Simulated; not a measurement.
# TiC (Fm-3m): energy less the reference against strain, fitted and tested on a withheld row

The database entry behind the starting cell differs from later determinations by our own check (0.1 to 0.3 % short, probably kX units), so it need not match the best structure at ambient conditions.

System: TiC (Fm-3m), 1 C and 1 Ti in the cell. From the study “TiC (Fm-3m): modes against uniaxial strain along [001]”.

Method: DFT PBEsol, scalar-relativistic, plane waves, PAW; PAW set soft_1. Settings shared by all rows: cutoff 420 eV, 16×16×16 k-mesh. The PAW files were made for PBE; the program adapts parts of them to the functional of the run, but their partial waves stay those of PBE, an approximation that was not tested in this session. Only the zone centre was solved, so an instability at another wavevector cannot show here.

Stress is positive in compression; energies are extrapolated to zero smearing, and E0 is that at rest; the edges not held and the atoms are relaxed in each cell; all runs use 16×16×16 k points and Methfessel-Paxton smearing of 0.2 eV.

Results; the value marked ? is withheld:

| strain (%) | energy less the reference (meV/atom) |
| --- | --- |
| -4 | 29.21 |
| -3 | 15.74 |
| -2 | 6.70 |
| -1 | 1.61 |
| 0 | 0.00 |
| 1 | 1.49 |
| 2 | ? |
| 3 | 12.51 |
| 4 | 21.49 |

Q: Fit the rows given and predict the energy less the reference at strain = 2 %.

**Law.** Counted from rest, the energy starts with the square of the strain, and a cubic term holds the first anharmonic part. In symbols, E = c2 x² + c3 x³, x in %, with energy less the reference in meV/atom.

**Fit.** Least squares on 7 rows gives c2 = 1.5801 and c3 = -0.060153.

| strain (%) | computed | fit | computed − fit |
| --- | --- | --- | --- |
| -4 | 29.21 | 29.131 | 0.079 |
| -3 | 15.74 | 15.845 | -0.105 |
| -2 | 6.70 | 6.802 | -0.102 |
| -1 | 1.61 | 1.640 | -0.030 |
| 1 | 1.49 | 1.520 | -0.030 |
| 3 | 12.51 | 12.597 | -0.087 |
| 4 | 21.49 | 21.432 | 0.058 |

The cubic term is negative, so stretching costs less than compression of the same size.

**Prediction.** At strain = 2 % the law predicts 5.839 meV/atom. The computed value is 5.75 meV/atom, 0.089 below the prediction. The row lies between fitted rows, so this is an interpolation. The miss is about equal to the rms residual of the fit, 0.076.

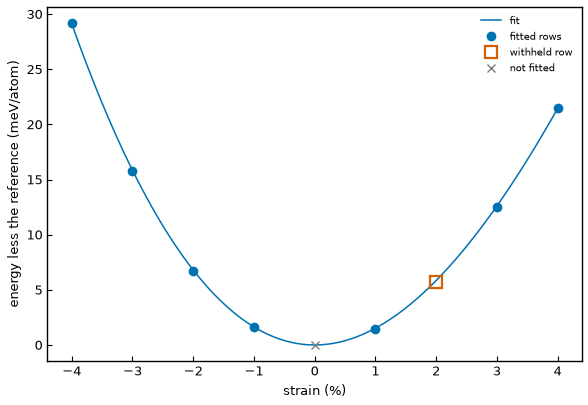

The rows, the fitted law and the withheld row.

Measured cost of this study's runs, whether or not they are used above (PBEsol, TiC, 2 atoms, k-mesh 16×16×16, cutoff 420 eV), all on 4 threads of Intel Xeon at 2.70GHz, shared host:

| run | runs | wall time |
| --- | --- | --- |
| cell relaxation | 10 | 3.5 to 11 s each |
| DFPT phonons | 9 | 8.2 to 24 s each |

[Hosts, paths, dates, database ids (printed as entryN), source tags and the programs' standing remarks are cut or masked in the printed files.]
